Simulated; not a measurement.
# Relaxation around I on the O site in SrO

I on the O site in SrO, a crystal with space group Fm3̄m: charge state −1, in a supercell of 54 atoms. The atoms were relaxed with r²SCAN.

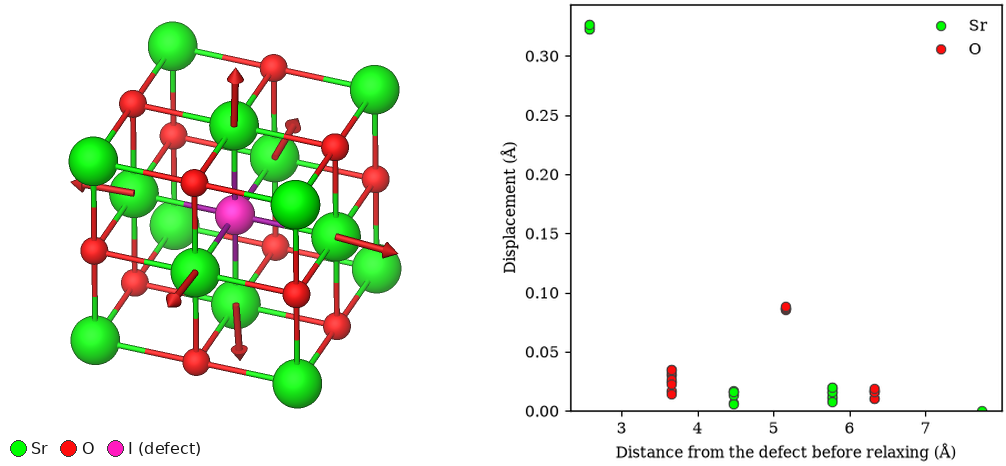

Left: the surroundings of the defect before relaxing, with arrows 5 times as long as the displacements. Right: how far each other atom moves.

The nearest neighbours of the I atom are six Sr. Their distance from it grows from 2.58 to 2.90 Å on average. The largest displacement of another atom is 0.33 Å; beyond 5.5 Å, half the shortest distance between a defect and its periodic image, no atom moves by more than 0.03 Å.

Cost of the run (relaxation of atoms, r2SCAN, Sr27IO26, 54 atoms, charge -1, k-mesh 1×1×1, cutoff 500 eV): 1.7 min of wall time on 4 threads of Intel Xeon 6975P-C (Granite Rapids), shared host.
